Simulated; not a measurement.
# Neighbours in CsBr, shell by shell

CsBr, cubic, space group Pm3̄m (No. 221); a = 4.149 Å. This is the relaxed structure, by PBEsol with D3(BJ) dispersion.

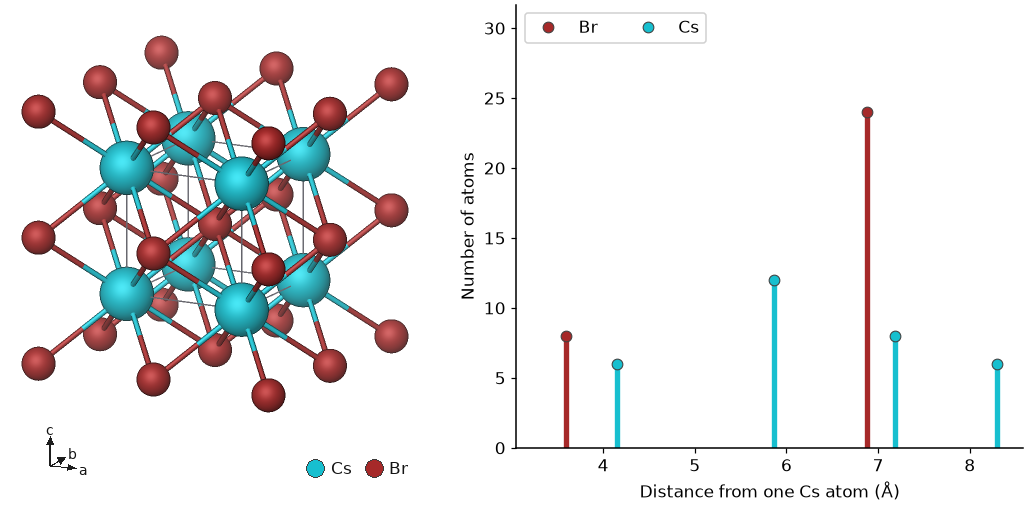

Counting outward from one Cs, the atoms come in shells: 8 Br at 3.59 Å, 6 Cs at 4.15 Å, 12 Cs at 5.87 Å and 24 Br at 6.88 Å. A pair distribution function has its peaks at these distances, each broadened by the atoms' motion. The nearest other Cs atoms lie 4.15 Å away, 1.15 times as far as the first shell.

```
distance (Å)  element  atoms
       3.593       Br      8
       4.149       Cs      6
       5.867       Cs     12
       6.880       Br     24
       7.186       Cs      8
       8.298       Cs      6
```

Measured cost: 2.1 s on 4 threads of Intel Xeon 6975P-C (Granite Rapids), shared host (cell relaxation, PBEsol+D3(BJ), CsBr, 2 atoms, k-mesh 6×6×6, cutoff 420 eV).
